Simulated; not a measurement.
# Effective band structure of Ba2LaIrO6

Aim: the bands of Ba2LaIrO6 unfolded onto the small cell's zone, to see what the superstructure does to them.

Calculated with an electronic-structure code; DFT, LDA+U, plane-wave PAW, default files, scalar-relativistic, in the first sound run; inputs show where later runs differ.

**1. Starting point**

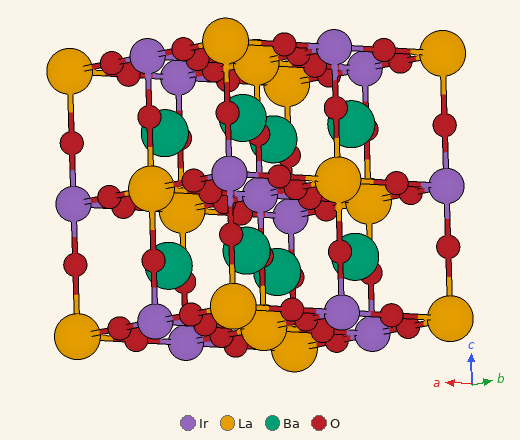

The starting structure, seen from a free direction (iridium purple, lanthanum orange, barium teal, oxygen red). This picture shows the conventional cell, with its axes. Some periodic images of atoms are drawn too.

Structure file:

```cif
data_structure
_symmetry_space_group_name_H-M 'Fm-3m'
_symmetry_Int_Tables_number 225
_cell_length_a 8.6546
_cell_length_b 8.6546
_cell_length_c 8.6546
_cell_angle_alpha 90.000
_cell_angle_beta 90.000
_cell_angle_gamma 90.000
_cell_volume 648.25
loop_
_atom_site_label
_atom_site_type_symbol
_atom_site_symmetry_multiplicity
_atom_site_Wyckoff_symbol
_atom_site_fract_x
_atom_site_fract_y
_atom_site_fract_z
_atom_site_occupancy
Ir1 Ir 4 b 0.50000 0.00000 0.00000 1
La1 La 4 a 0.00000 0.00000 0.00000 1
Ba1 Ba 8 c 0.25000 0.75000 0.75000 1
O1 O 24 e 0.72932 0.00000 0.00000 1
```

**2. Unfolding onto the small cell**

The supercell folds the bands of 2 small cells together. Projecting each state on the small cell's wave vectors undoes that and gives the initial-state part of what angle-resolved photoemission maps, without matrix elements.

File input.yaml:

```yaml
crystal:
  lattice:
    - [0.0, 4.327303, 4.327303]
    - [4.327303, 0.0, 4.327303]
    - [4.327303, 4.327303, 0.0]
  atoms:
    - { symbol: Ir, position: [0.5, 0.5, 0.5], spin: 0.6 }
    - { symbol: La, position: [0.0, 0.0, 0.0] }
    - { symbol: Ba, position: [0.25, 0.25, 0.25] }
    - { symbol: Ba, position: [0.75, 0.75, 0.75] }
    - { symbol: O, position: [0.270679, 0.729321, 0.729321] }
    - { symbol: O, position: [0.729321, 0.270679, 0.729321] }
    - { symbol: O, position: [0.270679, 0.270679, 0.729321] }
    - { symbol: O, position: [0.729321, 0.270679, 0.270679] }
    - { symbol: O, position: [0.270679, 0.729321, 0.270679] }
    - { symbol: O, position: [0.729321, 0.729321, 0.270679] }
magnetization:
  spin_polarized: true
kpoints:
  mp_grid: { grid: [8, 8, 8] }
  band_path:
    path:
      - [[0.0, 0.0, 0.0], [0.5, 0.0, 0.5], [0.625, 0.25, 0.625]]
      - [[0.375, 0.375, 0.75], [0.0, 0.0, 0.0], [0.5, 0.5, 0.5], [0.5, 0.25, 0.75], [0.5, 0.0, 0.5]]
    npoints: 8
scf:
  occupations: { method: fermi_dirac, width: 0.05 }
  n_extra_bands: 13
hamiltonian:
  xc: lda
  pseudopotentials: { kind: paw }
  hubbard: [{ species: La, l: f, u_eff: 6 }]
output:
  forces: true
  stress: true
  dos:
    projected: true
    de: 0.05
    e_range: [-30, 12]
    nscf_kmesh: { grid: [10, 10, 10] }
  fatbands: true
  eigenstates:
    kpoints:
      - [0.0, 0.0, 0.0]
      - [0.0625, 0.0, 0.0625]
      - [0.125, 0.0, 0.125]
      - [0.1875, 0.0, 0.1875]
      - [0.25, 0.0, 0.25]
      - [0.3125, 0.0, 0.3125]
      # [... 45 more points ...]
      - [-0.375, -0.375, 0.0]
      - [-0.4375, -0.4375, 0.0]
    e_range: [-9.0, 4.0]
    unfold: { supercell_matrix: [[0, 1, 1], [1, 0, 1], [1, 1, 0]] }
```

Command:

```
$ dft run input.yaml --threads 4 --pin off --max-ram 10240MiB --backend cpu --events-out ev --progress --plain --runs-dir out
```

Numbers of over 12 decimals in the logs are rounded to 6 here.

Output:

```text
Ir: projections on atomic orbitals take those of the free atom [Kr 4d10 4f14] 5s2 5p6 5d7 6s2, of charge +0.00 (hamiltonian.pseudopotentials.projection_atoms); the dataset's partial waves leave at most 8.4e-5 of an orbital's norm unspanned inside its sphere
La: projections on atomic orbitals take those of the free atom [Kr 4d10] 4f0 5s2 5p6 5d1 6s2, of charge +0.00 (hamiltonian.pseudopotentials.projection_atoms); the dataset's partial waves leave at most 1.9e-5 of an orbital's norm unspanned inside its sphere
Ba: projections on atomic orbitals take those of the free atom [Kr 4d10] 5s2 5p6 6s2, of charge +0.00 (hamiltonian.pseudopotentials.projection_atoms); the dataset's partial waves leave at most 9.7e-6 of an orbital's norm unspanned inside its sphere
O: projections on atomic orbitals take those of the free atom [He] 2s2 2p4, of charge +0.00 (hamiltonian.pseudopotentials.projection_atoms); the dataset's partial waves leave at most 1.9e-8 of an orbital's norm unspanned inside its sphere
scf.n_extra_bands = 13 over 42 filled bands (N_el = 84.0): the run solves 55 bands
Engine: dft, aarch64-unknown-linux-gnu
Pseudopotentials: kind: paw
Pseudopotential: Ir, paw, valence charge 17, recommended cutoff 420 eV (normal), Ir.paw
Pseudopotential: La, paw, valence charge 11, recommended cutoff 420 eV (normal), La.paw
Pseudopotential: Ba, paw, valence charge 10, recommended cutoff 420 eV (normal), Ba.paw
Pseudopotential: O, paw, valence charge 6, recommended cutoff 420 eV (normal), O.paw
Functional definition: SPW92
  exchange = slater_x
  correlation = pw_c
Crystal: 10 atoms, lattice volume = 162.062 Å³
Basis set: ecut = 420 eV, 3143 PW (Γ)
Bands: 55, of which v1, the nominal top of the filled ones, is band 42 counted from 1 (41 counted from 0)
Symmetry: 48 space group operations
Space group: Fm-3m (ITA 225), of the structure as read, at distance tolerance 5.5e-5 Å
Magnetic group: BNS 225.116 (UNI 1618), of the structure as read, at distance tolerance 5.5e-5 Å
k-points: 29 of 512
Non-local potential: Ir, projectors of the file, l = 0: 3, l = 1: 2, l = 2: 2, l = 3: 1
Non-local potential: La, projectors of the file, l = 0: 3, l = 1: 2, l = 2: 2, l = 3: 3
Non-local potential: Ba, projectors of the file, l = 0: 3, l = 1: 2, l = 2: 2, l = 3: 2
Non-local potential: O, projectors of the file, l = 0: 2, l = 1: 2, l = 2: 1
PAW form: soft (Blöchl's): semilocal exchange-correlation on the pseudo side does not see the compensation charge
PAW frozen core: Ir, regenerated for the run's functional, and the local potential with it (the file was generated under x = pbe(κ = 0.804, μ = 0.219515), c = pbe(β = 0.066725))
PAW frozen core: La, regenerated for the run's functional, and the local potential with it (the file was generated under x = pbe(κ = 0.804, μ = 0.219515), c = pbe(β = 0.066725))
PAW frozen core: Ba, regenerated for the run's functional, and the local potential with it (the file was generated under x = pbe(κ = 0.804, μ = 0.219515), c = pbe(β = 0.066725))
PAW frozen core: O, regenerated for the run's functional, and the local potential with it (the file was generated under x = pbe(κ = 0.804, μ = 0.219515), c = pbe(β = 0.066725))
PAW one-centre angular grid: Ir, 590 points (default); XC on 64 Gauss nodes
PAW one-centre angular grid: La, 590 points (default); XC on 64 Gauss nodes
PAW one-centre angular grid: Ba, 194 points (default); XC on 64 Gauss nodes
PAW one-centre angular grid: O, 110 points (default); XC on 64 Gauss nodes
Initial density: superposition of atomic densities (chi_scale 0.1, normalization cell, long waves kept (reshape's long-wave potential 0.02 eV rms))
Starting moments: Σ|m| = 0.6 μB on 1 of 10 sites
Initial wavefunctions: pseudopotential atomic-orbital guess
Functional: x = slater, c = lda
SCF iter   1: F=—  HF=-32654.303814 eV  |F-HF|=—  |Δ(HF+E_count)|=         —  Δρ=8.83e-2 (↑8.83e-2 ↓7.74e-2)  dr2=1.49e2  dr2_m=5.66e-2  M=0.195 μB ∫|m|=0.251 μB  β_m=0.30  ethr=3.10e-3  ⟨swp⟩=10.5  Hψ=15798  notcnv=0
preconditioner: auto → Kerker (q_TF=auto, 2.445 Å⁻¹)  [metal: Δε(μ)=0.002 eV  Ē_g=11.423 eV  σ=0.050 eV  W_gap=0.01  n_scr=50 (ndim 8)  ℏωp=24.4 eV  f_vac=0.000  D(μ)=6.33/eV (n_scr^D=58)]
spin=Collinear: Kerker preconditioning applied to the charge; magnetization (m = ρ↑ − ρ↓) channel mixes plain (no charge-response kernel on spin).
SCF iter   2: F=—  HF=-32641.067919 eV  |F-HF|=—  |Δ(HF+E_count)|=    1.32e1  Δρ=2.88e-2 (↑2.88e-2 ↓2.75e-2)  dr2=1.43e1  dr2_m=1.10e-2  M=0.574 μB ∫|m|=0.584 μB  β_m=1.00  ethr=3.10e-3  ⟨swp⟩=9.3  Hψ=15055  notcnv=0  defer=9
SCF iter   3: F=—  HF=-32639.187621 eV  |F-HF|=—  |Δ(HF+E_count)|=    1.88e0  Δρ=1.66e-2 (↑1.66e-2 ↓1.63e-2)  dr2=4.41e0  dr2_m=6.23e-3  M=0.752 μB ∫|m|=0.760 μB  β_m=1.00  ethr=3.10e-3  ⟨swp⟩=4.3  Hψ=6034  notcnv=0  defer=269
SCF iter   4: F=—  HF=-32638.153019 eV  |F-HF|=—  |Δ(HF+E_count)|=    1.03e0  Δρ=1.09e-2 (↑1.09e-2 ↓8.11e-3)  dr2=5.45e-1  dr2_m=5.77e-3  M=0.936 μB ∫|m|=0.943 μB  β_m=1.00  ethr=3.10e-3  ⟨swp⟩=5.1  Hψ=7118  notcnv=0  defer=263
SCF iter   5: F=—  HF=-32637.974665 eV  |F-HF|=—  |Δ(HF+E_count)|=   1.78e-1  Δρ=5.34e-3 (↑5.34e-3 ↓4.40e-3)  dr2=9.57e-2  dr2_m=4.00e-3  M=1.066 μB ∫|m|=1.076 μB  β_m=1.00  ethr=6.49e-4  ⟨swp⟩=2.8  Hψ=6400  notcnv=0  defer=292
SCF iter   6: F=—  HF=-32637.972190 eV  |F-HF|=—  |Δ(HF+E_count)|=   2.48e-3  Δρ=3.57e-3 (↑1.83e-3 ↓3.57e-3)  dr2=5.12e-2  dr2_m=4.70e-3  M=1.199 μB ∫|m|=1.212 μB  β_m=1.00  ethr=1.14e-4  ⟨swp⟩=3.6  Hψ=4905  notcnv=0  defer=294
SCF iter   7: F=—  HF=-32637.968063 eV  |F-HF|=—  |Δ(HF+E_count)|=   4.13e-3  Δρ=1.96e-3 (↑1.69e-3 ↓1.96e-3)  dr2=1.41e-3  dr2_m=4.50e-3  M=1.354 μB ∫|m|=1.368 μB  β_m=1.00  ethr=6.10e-5  ⟨swp⟩=3.3  Hψ=4786  notcnv=0  defer=287
SCF iter   8: F=—  HF=-32637.972135 eV  |F-HF|=—  |Δ(HF+E_count)|=   4.07e-3  Δρ=1.82e-3 (↑1.82e-3 ↓1.59e-3)  dr2=1.02e-3  dr2_m=4.06e-3  M=1.492 μB ∫|m|=1.509 μB  β_m=1.00  ethr=1.68e-6  ⟨swp⟩=2.0  Hψ=4743  notcnv=0  defer=287
SCF iter   9: F=—  HF=-32637.975968 eV  |F-HF|=—  |Δ(HF+E_count)|=   3.83e-3  Δρ=1.53e-3 (↑1.53e-3 ↓1.45e-3)  dr2=2.80e-4  dr2_m=3.22e-3  M=1.613 μB ∫|m|=1.633 μB  β_m=1.00  ethr=1.22e-6  ⟨swp⟩=2.0  Hψ=4668  notcnv=0  defer=287
SCF iter  10: F=—  HF=-32637.979262 eV  |F-HF|=—  |Δ(HF+E_count)|=   3.29e-3  Δρ=1.20e-3 (↑1.17e-3 ↓1.20e-3)  dr2=9.39e-5  dr2_m=2.06e-3  M=1.710 μB ∫|m|=1.732 μB  β_m=1.00  ethr=3.33e-7  ⟨swp⟩=2.0  Hψ=5451  notcnv=0  defer=286
SCF iter  11: F=—  HF=-32637.981831 eV  |F-HF|=—  |Δ(HF+E_count)|=   2.57e-3  Δρ=8.71e-4 (↑8.60e-4 ↓8.71e-4)  dr2=4.11e-5  dr2_m=1.10e-3  M=1.780 μB ∫|m|=1.804 μB  β_m=1.00  ethr=1.12e-7  ⟨swp⟩=2.1  Hψ=5733  notcnv=0  defer=286
SCF iter  12: F=—  HF=-32637.983700 eV  |F-HF|=—  |Δ(HF+E_count)|=   1.87e-3  Δρ=5.76e-4 (↑5.76e-4 ↓5.68e-4)  dr2=6.61e-5  dr2_m=4.72e-4  M=1.825 μB ∫|m|=1.851 μB  β_m=0.30  ethr=4.90e-8  ⟨swp⟩=2.5  Hψ=5600  notcnv=0  defer=286
Mixer restart at iter 12: flushing history
spin-set hold released at iteration 12 (site moments contracting): the magnetisation degrees of freedom join the quasi-Newton model from the next iteration; the mixer history was flushed
SCF iter  13: F=—  HF=-32637.985105 eV  |F-HF|=—  |Δ(HF+E_count)|=   1.41e-3  Δρ=5.96e-4 (↑5.96e-4 ↓5.96e-4)  dr2=3.52e-6  dr2_m=5.26e-4  M=1.840 μB ∫|m|=1.867 μB  β_m=0.61  ethr=4.90e-8  ⟨swp⟩=2.0  Hψ=5385  notcnv=0  defer=286
SCF iter  14: F=—  HF=-32637.987081 eV  |F-HF|=—  |Δ(HF+E_count)|=   1.98e-3  Δρ=3.92e-4 (↑3.57e-4 ↓3.92e-4)  dr2=1.16e-4  dr2_m=1.76e-4  M=1.888 μB ∫|m|=1.919 μB  β_m=0.72  ethr=4.19e-9  ⟨swp⟩=3.3  Hψ=7939  notcnv=0  defer=286
SCF iter  15: F=—  HF=-32637.987167 eV  |F-HF|=—  |Δ(HF+E_count)|=   8.67e-5  Δρ=1.94e-4 (↑1.85e-4 ↓1.94e-4)  dr2=7.27e-5  dr2_m=3.83e-5  M=1.903 μB ∫|m|=1.935 μB  β_m=0.77  ethr=4.19e-9  ⟨swp⟩=3.0  Hψ=6658  notcnv=0  defer=286
SCF iter  16: F=—  HF=-32637.987174 eV  |F-HF|=—  |Δ(HF+E_count)|=   6.90e-6  Δρ=3.04e-5 (↑2.87e-5 ↓3.04e-5)  dr2=1.08e-6  dr2_m=1.13e-6  M=1.908 μB ∫|m|=1.940 μB  β_m=0.89  ethr=4.19e-9  ⟨swp⟩=2.9  Hψ=5813  notcnv=0  defer=286
iter 17 met the thresholds in force, and the SCF goes on: an eigenvalue changes by 0.54 meV, over its tolerance of 0.50 meV (output.eigenvalues, Limitations)
SCF iter  17: F=-32637.987174 eV  HF=-32637.987175 eV  |F-HF|=5.32e-8  |Δ(HF+E_count)|=   3.87e-7  Δρ=2.35e-6 (↑2.18e-6 ↓2.35e-6)  dr2=7.14e-8  dr2_m=7.29e-10  M=1.909 μB ∫|m|=1.941 μB  β_m=0.94  ethr=1.19e-10  ⟨swp⟩=16.1  Hψ=21769  notcnv=0
SCF iter  18: F=-32637.987175 eV  HF=-32637.987175 eV  |F-HF|=5.81e-9  |Δ(HF+E_count)|=   2.55e-8  Δρ=9.38e-7 (↑6.38e-7 ↓9.38e-7)  dr2=7.48e-9  dr2_m=3.95e-10  M=1.909 μB ∫|m|=1.941 μB  ethr=8.50e-11  ⟨swp⟩=2.1  Hψ=9552  notcnv=0
SCF 1 converged in 18 iterations: F = -32637.987175 eV  dr2 = 7.48e-9
  greatest PAW one-centre occupation: 1.000 electrons in one spin orbital (limit 2), on the Ir atom at site 0 (counted from 0), in its partial waves of l = 0
NSCF: frozen V_eff on 50 k-points
NSCF: frozen V_eff on 47 k-points
[...]
SCF converged after 18 iterations
an eigenvalue changed by more than its tolerance at an iteration that met the thresholds in force, so the SCF went on 1 time: the last check found none over its tolerance
Magnetization: 1.9087 μB (42.9544 up, 41.0456 down)
Absolute magnetization: 1.9434 μB (∫|ρ↑−ρ↓|, with the PAW one-centre terms)
Spin contamination: 0.0034 ħ² per cell (⟨S²⟩ above its minimum at these occupations)
Per-site moments (μB) at R_I (Å): [(0.786177, 0.818682), (-0.00270925, 0.966331), (0.00852159, 1.264352), (0.00852159, 1.264352), (0.105996, 0.818682), (0.105996, 0.818682), (0.105996, 0.818682), (0.105996, 0.818682), (0.105996, 0.818682), (0.105996, 0.818682)]
Free energy (F): -32637.987175 eV
Harris-Foulkes:  -32637.987175 eV  (|F-HF|=5.81e-9)
Internal energy: -32637.951898 eV  (E = F + TS)
E sigma→0 (E₀):  -32637.969536 eV
Entropy (-TS):   -0.035277 eV (-3.528 meV/atom)
Fermi energy:    10.344441 eV
--- Per-component energies (eV) ---
  E_band       = -361.381579
  E_kinetic    = 2187.074314
  E_local      = -5404.925497  (includes V_loc(G=0)·N_el)
  E_nonlocal   = 595.663553
  E_hartree    = 2067.746107
  E_xc         = -1173.090719
  E_vxc        = -1277.704861  (∫ρ·V_xc dr)
  E_hubbard    = 0.601996  (on-site DFT+U / exact-exchange correction)
  E_vhub       = 0.590523  (the Hubbard potential's part of the band-sum identity)
  E_paw        = -25190.611112  (= ΣΔE_a)
  E_vpaw       = -597.589589  (= ΣTr[D̂ρ^β])
  E_aug_tail   = 0.014719  (compensation charges beyond the density's cutoff)
  E_ewald      = -5722.306137
  E_core_change = 1.880879  (= ΣΔE_core)
  E_smearing   = -0.035277  (= −TS)
  E_closure    = 0.000000  (closes the sum)
  Σ components = -32637.987175   (vs F -32637.987175, Δ=0.00e0)
--- Forces (eV/Å), atoms counted from 1 ---
  atom   1  Ir     0.00000000     0.00000000     0.00000000
  atom   2  La    -0.00000000     0.00000000    -0.00000000
  atom   3  Ba    -0.00000000     0.00000000    -0.00000000
  atom   4  Ba     0.00000000    -0.00000000     0.00000000
  atom   5  O     -0.69441964     0.00000000    -0.00000000
  atom   6  O     -0.00000000    -0.69441964    -0.00000000
  atom   7  O      0.00000000    -0.00000000     0.69441964
  atom   8  O      0.69441964    -0.00000000    -0.00000000
  atom   9  O      0.00000000     0.69441964    -0.00000000
  atom  10  O     -0.00000000     0.00000000    -0.69441964
  max |Σ_I F_I| component: 1.11e-16 eV/Å
--- Stress (GPa, compression-positive) ---
       -8.667887       0.000000       0.000000
        0.000000      -8.667887       0.000000
       -0.000000       0.000000      -8.667887
  P = ⅓ Tr σ = -8.6679 GPa (-86.679 kbar)
--- Band table (eV; the first three rows and the last of 58) ---
  k-point 0 ↑: bands = [... 38 lower, 8.7979, 8.7979, 9.4955, 9.4955, 9.4955, 12.9523, 12.9523, 13.5743, ... 9 higher]
  k-point 1 ↑: bands = [... 38 lower, 8.7406, 8.7632, 9.5415, 9.5981, 9.5981, 13.1395, 13.1395, 13.7124, ... 9 higher]
  k-point 2 ↑: bands = [... 38 lower, 8.5982, 8.6683, 9.6585, 9.7963, 9.7963, 13.5883, 13.5883, 14.0596, ... 9 higher]
  k-point 28 ↓: bands = [... 38 lower, 8.7516, 8.7516, 10.3384, 10.3384, 10.8233, 13.6732, 14.1407, 14.9851, ... 9 higher]
Occupation matrices written to <dir>
```

The job ended after 44 s (4 threads of Arm Neoverse V2, shared host; peak memory 1.1 GiB; 2.9 min of CPU time).

The column dr2 measures how far the density is from self-consistency, as an energy; F and HF (Harris–Foulkes) agree once it is small.

Numbers from this step:

```
free energy                                    : -32637.9872 eV
energy at zero smearing                        : -32637.9695 eV
smearing term TS                               : 0.03528 eV
Fermi energy                                   : 10.34 eV
magnetization                                  : 1.909 μB
absolute magnetization                         : 1.943 μB
symmetry operations                            : 48
pressure                                       : -8.668 GPa
zero of energy                                 : Fermi level
share of occupied states in no projected shell : 0.0101 of the occupied states in the window
DOS at the Fermi level                         : 3.236 states/eV/cell
```

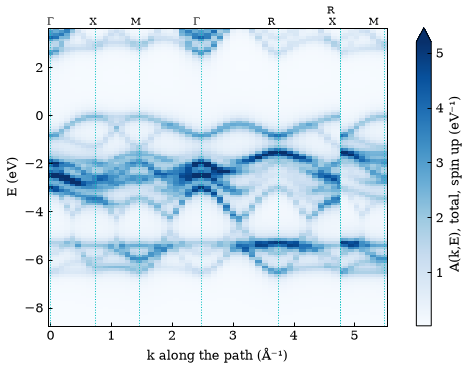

A(k,E), total, spin up over k along the path and E. Zero: Fermi level.

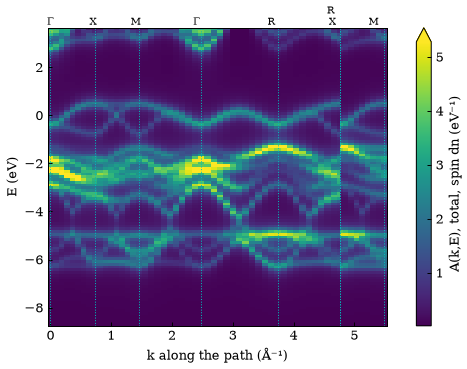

A(k,E), total, spin dn over k along the path and E. Zero: Fermi level.

The electronic bands at the labelled points (eV, zero at the Fermi level; # counts the bands kept):

| point | up #20 | up #23 | up #24 | up #25 | down #22 | down #25 | down #26 | down #27 |
| --- | --- | --- | --- | --- | --- | --- | --- | --- |
| Γ | -1.54 | -0.85 | -0.85 | -0.85 | -1.32 | -0.37 | -0.37 | -0.37 |
| X | -1.93 | -1.28 | -0.06 | -0.06 | -1.78 | -0.75 | 0.49 | 0.49 |
| U | -2.29 | -0.83 | -0.22 | -0.14 | -2.11 | -0.30 | 0.33 | 0.40 |
| jump to K | -2.29 | -0.83 | -0.22 | -0.14 | -2.11 | -0.30 | 0.33 | 0.40 |
| Γ | -1.54 | -0.85 | -0.85 | -0.85 | -1.32 | -0.37 | -0.37 | -0.37 |
| L | -1.95 | -0.49 | -0.33 | -0.33 | -1.74 | 0.06 | 0.20 | 0.20 |
| W | -2.20 | -0.54 | -0.54 | -0.07 | -2.05 | -0.01 | -0.01 | 0.48 |
| X | -1.93 | -1.28 | -0.06 | -0.06 | -1.78 | -0.75 | 0.49 | 0.49 |

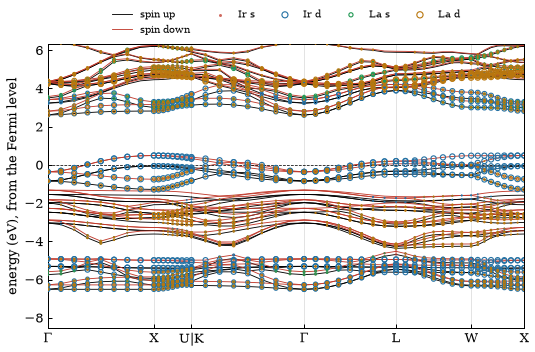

Electronic bands along the path; the two colours are the two spins; dots are coloured as in the legend, and their area grows with the weight.

Peaks of A(k,E) at the labelled points: for each region the eleven nearest the zero at most, each over 6 % of that point's highest, and the highest may be left out; weight and spread sum the levels within three half widths or 0.3 eV, so near peaks share levels. Peaks of the spectral function, the first 40 of 44 rows:

| point | weight on | E (eV) | A (1/eV) | weight near the peak | rms spread of levels (eV) |
| --- | --- | --- | --- | --- | --- |
| Γ | total | -5.6 | 1.699 | 1.426 | 0.187 |
| Γ | total | -5.32 | 2.093 | 2.056 | 0.303 |
| Γ | total | -4.92 | 1.758 | 1.349 | 0.194 |
| Γ | total | -2.94 | 8.475 | 4.394 | 0.077 |
| Γ | total | -2.44 | 9.759 | 7.732 | 0.246 |
| Γ | total | -2.3 | 10.08 | 7.969 | 0.203 |
| Γ | total | -1.94 | 9.892 | 7.9 | 0.206 |
| Γ | total | -0.84 | 3.554 | 1.323 | 0 |
| Γ | total | -0.38 | 3.635 | 1.478 | 0 |
| Γ | total | 2.78 | 5.457 | 4.714 | 0.258 |
| Γ | total | 3.44 | 7.291 | 4.947 | 0.131 |
| X | total | -5.4 | 2.563 | 1.886 | 0.227 |
| X | total | -5 | 2.318 | 1.733 | 0.204 |
| X | total | -3.42 | 7.005 | 5.022 | 0.194 |
| X | total | -2.76 | 7.11 | 6.221 | 0.212 |
| X | total | -2.58 | 7.478 | 6.221 | 0.212 |
| X | total | -1.94 | 5.424 | 4.058 | 0.224 |
| X | total | -1.32 | 1.909 | 0.641 | 0.101 |
| X | total | -0.76 | 1.55 | 0.518 | 0 |
| X | total | -0.06 | 2.603 | 1.065 | 0 |
| X | total | 0.48 | 2.509 | 1.057 | 0 |
| X | total | 3.14 | 2.266 | 1.893 | 0.178 |
| M | total | -5.42 | 3.813 | 3.782 | 0.315 |
| M | total | -5 | 3.084 | 2.267 | 0.204 |
| M | total | -3.4 | 3.452 | 1.978 | 0.127 |
| M | total | -2.56 | 5.854 | 3.779 | 0.158 |
| M | total | -1.92 | 6.026 | 4.942 | 0.247 |
| M | total | -1.38 | 4.212 | 3.441 | 0.192 |
| M | total | -0.76 | 1.599 | 0.482 | 0 |
| M | total | -0.06 | 2.331 | 0.935 | 0 |
| M | total | 0.48 | 2.259 | 0.943 | 0 |
| M | total | 3.06 | 2.431 | 2.107 | 0.179 |
| M | total | 3.14 | 2.443 | 2.107 | 0.179 |
| R | total | -6.48 | 4.174 | 2.817 | 0.116 |
| R | total | -6.3 | 4.299 | 2.817 | 0.116 |
| R | total | -5.3 | 6.098 | 5.944 | 0.288 |
| R | total | -4.92 | 5.888 | 4.651 | 0.194 |
| R | total | -2.94 | 3.027 | 1.606 | 0.077 |
| R | total | -1.52 | 8.462 | 6.047 | 0.154 |
| R | total | -1.34 | 8.398 | 5.501 | 0.112 |

[end of part 1 of 3]

[Logs are printed without paths, hosts, clocks, repeated set-up lines and the standing remarks that a program may print on its own settings, such as how far it seeks lower states.]

[Hosts, paths, dates, database ids (printed as entryN), source tags and the programs' standing remarks are cut or masked in the printed files.]

[Maps of the electrostatic potential energy from the program leave out the sawtooth potential of an applied field or a dipole correction, so their vacuum need not be flat; work functions include it.]
